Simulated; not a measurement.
# Run report: C2H4MgO, geometry relaxation (part 1 of 2)

C2H4MgO, computed with RKS PBE-D4/def2-SVP.

Figures and captions count atoms from 1; the log counts them from 0 in places.

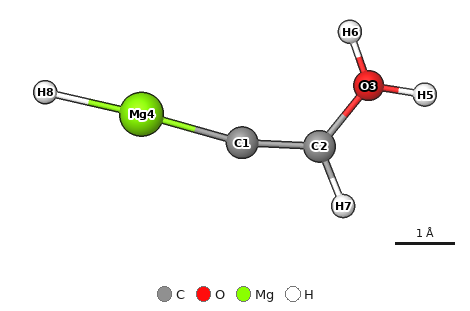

Fig. 1: The starting structure (ball-and-stick view, seen at a tilt; atoms are numbered from 1 in the order of the input). Sticks mark near contacts.

**The input**
```yaml
crystal:
  periodic: [false, false, false]
  atoms:
    - {symbol: C, position_ang: [0.390907, -0.586934, -0.405378]}
    - {symbol: C, position_ang: [0.630164, 0.334590, 0.510153]}
    - {symbol: O, position_ang: [-0.253185, 1.200348, 1.007751]}
    - {symbol: Mg, position_ang: [-0.307950, -1.681161, -1.628066]}
    - {symbol: H, position_ang: [0.024847, 1.841108, 1.680821]}
    - {symbol: H, position_ang: [-1.177934, 1.211216, 0.715141]}
    - {symbol: H, position_ang: [1.662762, 0.357435, 0.868636]}
    - {symbol: H, position_ang: [-0.892318, -2.751565, -2.791852]}
basis:
  gaussian: {orbitals: def2-SVP}
hamiltonian: {xc: pbe, dispersion: d4}
relax: {f_tol: 0.03, max_steps: 250}
```

Run on 2 threads of Arm Neoverse V2, 23 GiB of memory available, shared host.

Run as:
```bash
dft run in.yaml --threads 2 --pin off --events-out ev --progress --plain --max-ram 4352MiB
```

**Log**
```
Functional definition: PBE
  name "PBE"
  cite "Perdew, Burke & Ernzerhof, Phys. Rev. Lett. 77, 3865 (1996) doi:10.1103/PhysRevLett.77.3865"
  parent pbe
  parameter kappa = 0.804
  parameter beta = 0.06672455060314922
  exchange = pbe_x(kappa = kappa, mu = beta*pi^2/3)
  correlation = pbe_c(beta = beta)
870 factors; their error is unknown
mean field evaluation 1: about -9594.8492 eV, gradient 7.4e1 eV
mean field evaluation 2: about -9492.7688 eV, gradient 1.4e2 eV
mean field evaluation 4: about -9609.3615 eV, gradient 2.6e1 eV
mean field evaluation 8: about -9610.8391 eV, gradient 1.8e-1 eV
mean field evaluation 16: about -9610.7944 eV, gradient 2.0e-4 eV
mean field -9610.79444169 eV, -353.1901813017 hartree, gradient 1.7e-5 eV, S^2 0.000000; 0 other end points of the search recorded, 0 dependent functions left out
the calculation of the forces begins
reference -9610.79448683 eV, -353.1901829604 hartree; 18, 18 occupied and 62, 62 virtual orbitals, 870 factors
relax step   1: F+E_penalty+E_count = -9610.91921483 eV  Δ(F+E_penalty+E_count) = +0.000e0 eV  max|allowed force component| = 5.559e0 eV/Å  Δτ_max = 0.0000 Å  (29 SCF iters, accepted)
these checks for a lower state are left out or cut short: starts, cluster_reference, orbital_swaps, neighbouring_geometries, increment
870 factors; their error is unknown
mean field -9611.68566492 eV, -353.2229331513 hartree, gradient 8.4e-6 eV, S^2 0.000000; 0 other end points of the search recorded, 0 dependent functions left out
[... from here on the field's lines of each further geometry are left out, up to the last ...]
relax step   2: F+E_penalty+E_count = -9611.80762680 eV  Δ(F+E_penalty+E_count) = -8.884e-1 eV  max|allowed force component| = 3.840e0 eV/Å  Δτ_max = 0.1176 Å  (32 SCF iters, accepted)
relax step   3: F+E_penalty+E_count = -9612.38528889 eV  Δ(F+E_penalty+E_count) = -5.777e-1 eV  max|allowed force component| = 3.202e0 eV/Å  Δτ_max = 0.2000 Å  (37 SCF iters, accepted)
relax step   4: F+E_penalty+E_count = -9613.11066212 eV  Δ(F+E_penalty+E_count) = -7.254e-1 eV  max|allowed force component| = 2.091e0 eV/Å  Δτ_max = 0.1982 Å  (35 SCF iters, accepted)
relax step   5: F+E_penalty+E_count = -9613.75318901 eV  Δ(F+E_penalty+E_count) = -6.425e-1 eV  max|allowed force component| = 2.368e0 eV/Å  Δτ_max = 0.1999 Å  (34 SCF iters, accepted)
relax step   6: F+E_penalty+E_count = -9614.15708571 eV  Δ(F+E_penalty+E_count) = -4.039e-1 eV  max|allowed force component| = 2.515e0 eV/Å  Δτ_max = 0.1929 Å  (35 SCF iters, accepted)
relax step   7: F+E_penalty+E_count = -9614.46521521 eV  Δ(F+E_penalty+E_count) = -3.081e-1 eV  max|allowed force component| = 5.380e-1 eV/Å  Δτ_max = 0.2000 Å  (29 SCF iters, accepted)
relax step   8: F+E_penalty+E_count = -9614.54244798 eV  Δ(F+E_penalty+E_count) = -7.723e-2 eV  max|allowed force component| = 5.309e-1 eV/Å  Δτ_max = 0.1912 Å  (29 SCF iters, accepted)
relax step   9: F+E_penalty+E_count = -9614.56507980 eV  Δ(F+E_penalty+E_count) = -2.263e-2 eV  max|allowed force component| = 3.014e-1 eV/Å  Δτ_max = 0.0917 Å  (28 SCF iters, accepted)
relax step  10: F+E_penalty+E_count = -9614.57468426 eV  Δ(F+E_penalty+E_count) = -9.604e-3 eV  max|allowed force component| = 7.817e-1 eV/Å  Δτ_max = 0.1951 Å  (28 SCF iters, accepted)
relax step  11: F+E_penalty+E_count = -9614.59425973 eV  Δ(F+E_penalty+E_count) = -1.958e-2 eV  max|allowed force component| = 3.614e-1 eV/Å  Δτ_max = 0.1999 Å  (34 SCF iters, accepted)
relax step  12: F+E_penalty+E_count = -9614.61058088 eV  Δ(F+E_penalty+E_count) = -1.632e-2 eV  max|allowed force component| = 1.147e-1 eV/Å  Δτ_max = 0.1448 Å  (27 SCF iters, accepted)
relax step  13: F+E_penalty+E_count = -9614.62614230 eV  Δ(F+E_penalty+E_count) = -1.556e-2 eV  max|allowed force component| = 2.533e-1 eV/Å  Δτ_max = 0.1336 Å  (29 SCF iters, accepted)
relax step  14: F+E_penalty+E_count = -9614.64526452 eV  Δ(F+E_penalty+E_count) = -1.912e-2 eV  max|allowed force component| = 2.257e-1 eV/Å  Δτ_max = 0.1772 Å  (28 SCF iters, accepted)
relax step  15: F+E_penalty+E_count = -9614.57895313 eV  Δ(F+E_penalty+E_count) = +6.631e-2 eV  max|allowed force component| = 1.950e0 eV/Å  Δτ_max = 0.1951 Å  (34 SCF iters, rejected (line search))
relax step  16: F+E_penalty+E_count = -9614.65786009 eV  Δ(F+E_penalty+E_count) = -1.260e-2 eV  max|allowed force component| = 1.474e-1 eV/Å  Δτ_max = 0.0976 Å  (27 SCF iters, accepted)
relax step  17: F+E_penalty+E_count = -9614.66822259 eV  Δ(F+E_penalty+E_count) = -1.036e-2 eV  max|allowed force component| = 1.173e-1 eV/Å  Δτ_max = 0.1000 Å  (28 SCF iters, accepted)
relax step  18: F+E_penalty+E_count = -9614.68082919 eV  Δ(F+E_penalty+E_count) = -1.261e-2 eV  max|allowed force component| = 7.001e-2 eV/Å  Δτ_max = 0.1500 Å  (27 SCF iters, accepted)
relax step  19: F+E_penalty+E_count = -9614.66906854 eV  Δ(F+E_penalty+E_count) = +1.176e-2 eV  max|allowed force component| = 7.554e-1 eV/Å  Δτ_max = 0.1961 Å  (28 SCF iters, rejected (line search))
relax step  20: F+E_penalty+E_count = -9614.68601558 eV  Δ(F+E_penalty+E_count) = -5.186e-3 eV  max|allowed force component| = 5.987e-2 eV/Å  Δτ_max = 0.0981 Å  (27 SCF iters, accepted)
relax step  21: F+E_penalty+E_count = -9614.68963699 eV  Δ(F+E_penalty+E_count) = -3.621e-3 eV  max|allowed force component| = 1.916e-1 eV/Å  Δτ_max = 0.0962 Å  (28 SCF iters, accepted)
relax step  22: F+E_penalty+E_count = -9614.69115366 eV  Δ(F+E_penalty+E_count) = -1.517e-3 eV  max|allowed force component| = 3.778e-1 eV/Å  Δτ_max = 0.1484 Å  (28 SCF iters, accepted)
relax step  23: F+E_penalty+E_count = -9614.69975432 eV  Δ(F+E_penalty+E_count) = -8.601e-3 eV  max|allowed force component| = 5.850e-1 eV/Å  Δτ_max = 0.1712 Å  (28 SCF iters, accepted)
relax step  24: F+E_penalty+E_count = -9614.70334612 eV  Δ(F+E_penalty+E_count) = -3.592e-3 eV  max|allowed force component| = 2.642e-1 eV/Å  Δτ_max = 0.0415 Å  (27 SCF iters, accepted)
relax step  25: F+E_penalty+E_count = -9614.70780463 eV  Δ(F+E_penalty+E_count) = -4.459e-3 eV  max|allowed force component| = 9.116e-3 eV/Å  Δτ_max = 0.0923 Å  (28 SCF iters, accepted)
relax step  26: F+E_penalty+E_count = -9614.69771403 eV  Δ(F+E_penalty+E_count) = +1.009e-2 eV  max|allowed force component| = 9.485e-1 eV/Å  Δτ_max = 0.1960 Å  (28 SCF iters, rejected (line search))
relax step  27: F+E_penalty+E_count = -9614.70929196 eV  Δ(F+E_penalty+E_count) = -1.487e-3 eV  max|allowed force component| = 1.066e-1 eV/Å  Δτ_max = 0.0956 Å  (27 SCF iters, accepted)
relax step  28: F+E_penalty+E_count = -9614.70905976 eV  Δ(F+E_penalty+E_count) = +2.322e-4 eV  max|allowed force component| = 4.139e-1 eV/Å  Δτ_max = 0.0973 Å  (27 SCF iters, rejected (line search))
relax step  29: F+E_penalty+E_count = -9614.71027258 eV  Δ(F+E_penalty+E_count) = -9.806e-4 eV  max|allowed force component| = 1.815e-1 eV/Å  Δτ_max = 0.0468 Å  (28 SCF iters, accepted)
relax step  30: F+E_penalty+E_count = -9614.71126879 eV  Δ(F+E_penalty+E_count) = -9.962e-4 eV  max|allowed force component| = 8.256e-3 eV/Å  Δτ_max = 0.0375 Å  (27 SCF iters, accepted)
the calculation of the forces begins
reference -9614.62076022 eV, -353.3307959142 hartree; 18, 18 occupied and 62, 62 virtual orbitals, 870 factors
relax step  31: F+E_penalty+E_count = -9614.71174565 eV  Δ(F+E_penalty+E_count) = -4.769e-4 eV  max|allowed force component| = 2.267e-2 eV/Å  Δτ_max = 0.0571 Å  (28 SCF iters, accepted)
```

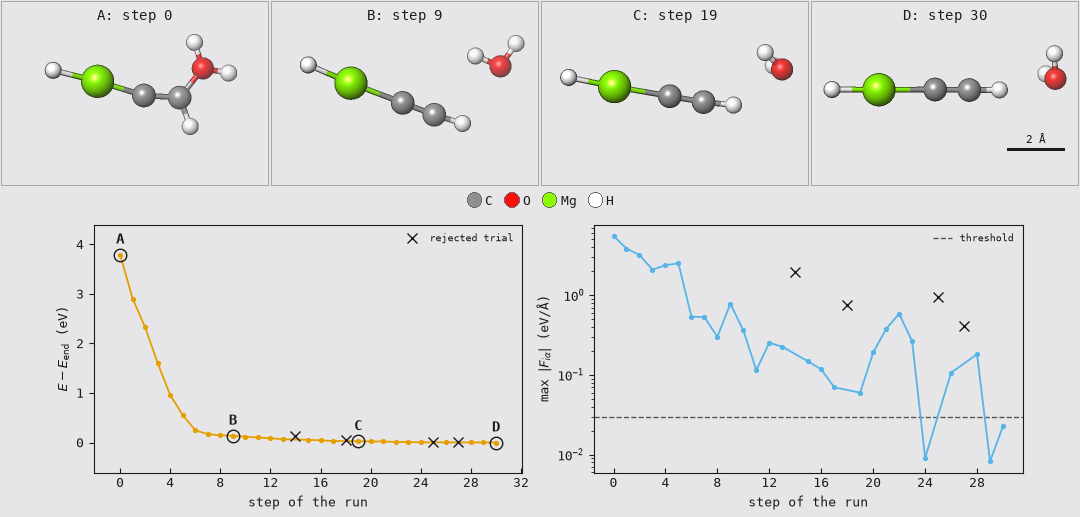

Fig. 2: Frames of the relaxation (ball-and-stick view, seen at a tilt) above the curves, on which the letters mark them (the first geometry is step 0 here and step 1 in the log).

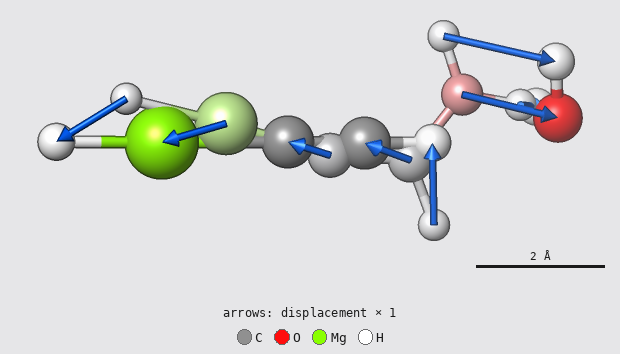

Fig. 3: Start (faint) and end (solid) with the displacements as blue arrows, at true length (ball-and-stick view, seen at a tilt). The two geometries are laid on each other by the best rigid fit. Over 30 geometry steps the energy falls by 3.793 eV. The largest force component goes from 5.6 to 0.023 eV/Å. The line search rejected the trial steps at points 14, 18, 25, 27 (counted from 0) and went back. The largest move after the best rigid fit is that of H6, 1.81 Å. By element the largest moves are H 1.81 Å, O 1.58 Å, Mg 1.08 Å, C 0.85 Å. Among the contacts that change: C2–O3 1.333 → 3.200 Å, C1–Mg4 1.783 → 2.037 Å, C1–C2 1.321 → 1.239 Å, Mg4–H8 1.686 → 1.702 Å. Bonds break: C2–O3 (1.33 → 3.20 Å). Among the angles that change: C1–C2–H7 114.4° → 178.8°, H5–O3–H6 118.4° → 102.5°, C2–C1–Mg4 167.0° → 178.8°. (Atoms are counted from 1 in the order of the input.)

```
870 factors; their error is unknown
mean field -9614.62070865 eV, -353.3307940189 hartree, gradient 9.4e-6 eV, S^2 0.000000; 1 other end points of the search recorded, 0 dependent functions left out
the calculation of the forces begins
reference -9614.62076022 eV, -353.3307959142 hartree; 18, 18 occupied and 62, 62 virtual orbitals, 870 factors
Total energy: -9614.71179723 eV, -353.3341414623 hartree
Atom 0 at     0.127879    -1.016116    -0.941485 Å, force     0.002259     0.002944     0.002337 eV/Å
Atom 1 at     0.306770    -0.171776    -0.053014 Å, force    -0.009275     0.001087     0.000525 eV/Å
Atom 2 at     0.285625     2.125192     2.174427 Å, force    -0.012068    -0.016223     0.005778 eV/Å
Atom 3 at    -0.126035    -2.417417    -2.397687 Å, force    -0.000158    -0.000069     0.001786 eV/Å
Atom 4 at    -0.102629     2.719283     1.504040 Å, force    -0.007133    -0.008252     0.010902 eV/Å
Atom 5 at    -0.502253     1.691662     2.555606 Å, force     0.018657     0.022667    -0.017822 eV/Å
Atom 6 at     0.442087     0.579359     0.729495 Å, force     0.005363    -0.006840    -0.007664 eV/Å
Atom 7 at    -0.354151    -3.585151    -3.614176 Å, force     0.002355     0.004687     0.004158 eV/Å
Dipole moment:    -0.376040     0.205401     0.056201 e Å
```

**Trajectory as extended XYZ (Å, eV, eV/Å), 26 of the 31 frames kept, from step=1 to step=31**
```
8
Properties=species:S:1:pos:R:3:forces:R:3 step=1 energy=-9610.91921
C     0.3909   -0.5869   -0.4054    0.6428   3.4573   3.3515
C     0.6302    0.3346    0.5102    4.0371  -5.5588  -3.7300
O    -0.2532    1.2003    1.0078   -1.7854   2.8854   2.0375
Mg   -0.3080   -1.6812   -1.6281   -1.6161  -2.5684  -2.8622
H     0.0248    1.8411    1.6808    0.4395   1.2878   1.3137
H    -1.1779    1.2112    0.7151   -1.7458  -0.4406  -0.9713
H     1.6628    0.3574    0.8686    0.1405   1.1658   1.1052
H    -0.8923   -2.7516   -2.7919   -0.1127  -0.2285  -0.2444
8
Properties=species:S:1:pos:R:3:forces:R:3 step=2 energy=-9611.80763
C     0.4103   -0.5857   -0.3979    0.1308   1.9483   1.8129
C     0.6873    0.3188    0.5144    2.7874  -3.8395  -2.5766
O    -0.2502    1.2255    1.0316   -1.4564   2.1539   1.4806
Mg   -0.3499   -1.7279   -1.6843   -0.7899  -1.2653  -1.4080
H     0.0088    1.8950    1.7246    0.0256   0.4961   0.4591
H    -1.1935    1.2007    0.7005   -0.3443  -0.3431  -0.4244
H     1.7052    0.4211    0.9404   -0.3502   0.8351   0.6441
H    -0.9407   -2.8225   -2.8721   -0.0031   0.0146   0.0123
8
Properties=species:S:1:pos:R:3:forces:R:3 step=3 energy=-9612.38529
C     0.4598   -0.5986   -0.3935   -1.3497  -1.3609  -1.6781
C     0.7697    0.2429    0.4724    3.2017  -0.1827   0.8814
O    -0.2007    1.2659    1.0846   -1.8935   1.8961   1.1035
Mg   -0.3800   -1.7648   -1.7276   -0.2743  -0.5301  -0.5713
H    -0.1413    2.0134    1.7834   -0.0293  -0.3663  -0.3427
H    -1.0777    1.1096    0.6553   -0.4294   0.1224  -0.0290
H     1.6770    0.4985    1.0014    0.7314   0.3098   0.5207
H    -1.0296   -2.8420   -2.9187    0.0432   0.1115   0.1155
8
Properties=species:S:1:pos:R:3:forces:R:3 step=5 energy=-9613.75319
C     0.5386   -0.7283   -0.4857    0.2688   1.1232   1.1087
C     1.0238    0.0549    0.3848    0.9132  -2.1295  -1.6368
O    -0.2486    1.4499    1.2362   -1.3337   2.3678   1.7155
Mg   -0.3953   -1.8945   -1.8505    0.1787   0.1344   0.1805
H    -0.4528    2.2377    1.8853    0.1072  -1.6472  -1.4621
H    -1.0809    1.2221    0.7565    0.3291   0.2700   0.3532
H     1.8064    0.4728    1.0203   -0.3204   0.0400  -0.0683
H    -1.1140   -2.8896   -2.9895   -0.1430  -0.1586  -0.1908
8
Properties=species:S:1:pos:R:3:forces:R:3 step=6 energy=-9614.15709
C     0.5985   -0.8080   -0.5385    0.3391   0.8208   0.8570
C     1.1473   -0.0670    0.3143    0.4979  -1.1956  -0.9240
O    -0.2751    1.5576    1.3254   -1.3387   2.5154   1.8480
Mg   -0.3750   -1.9597   -1.9031    0.2244   0.2063   0.2607
H    -0.6063    2.3447    1.9323    0.8344  -1.8856  -1.4407
H    -1.1027    1.3358    0.8526    0.1777  -0.1363  -0.0657
H     1.8399    0.4387    1.0003   -0.5605  -0.1316  -0.3027
H    -1.1493   -2.9171   -3.0261   -0.1743  -0.1933  -0.2326
8
Properties=species:S:1:pos:R:3:forces:R:3 step=7 energy=-9614.46522
C     0.6508   -0.8831   -0.5892    0.2582   0.4908   0.5380
C     1.2319   -0.1716    0.2493    0.3925  -0.2257  -0.0962
O    -0.3250    1.7084    1.4470    0.2001  -0.2453  -0.1566
Mg   -0.3404   -2.0010   -1.9296   -0.0598  -0.1162  -0.1242
H    -0.7228    2.4181    1.9602   -0.2934   0.4916   0.3497
H    -1.0659    1.3815    0.9060    0.0766  -0.0909  -0.0575
H     1.8309    0.4069    0.9663   -0.4926  -0.2192  -0.3488
H    -1.1821   -2.9341   -3.0528   -0.0816  -0.0852  -0.1045
```
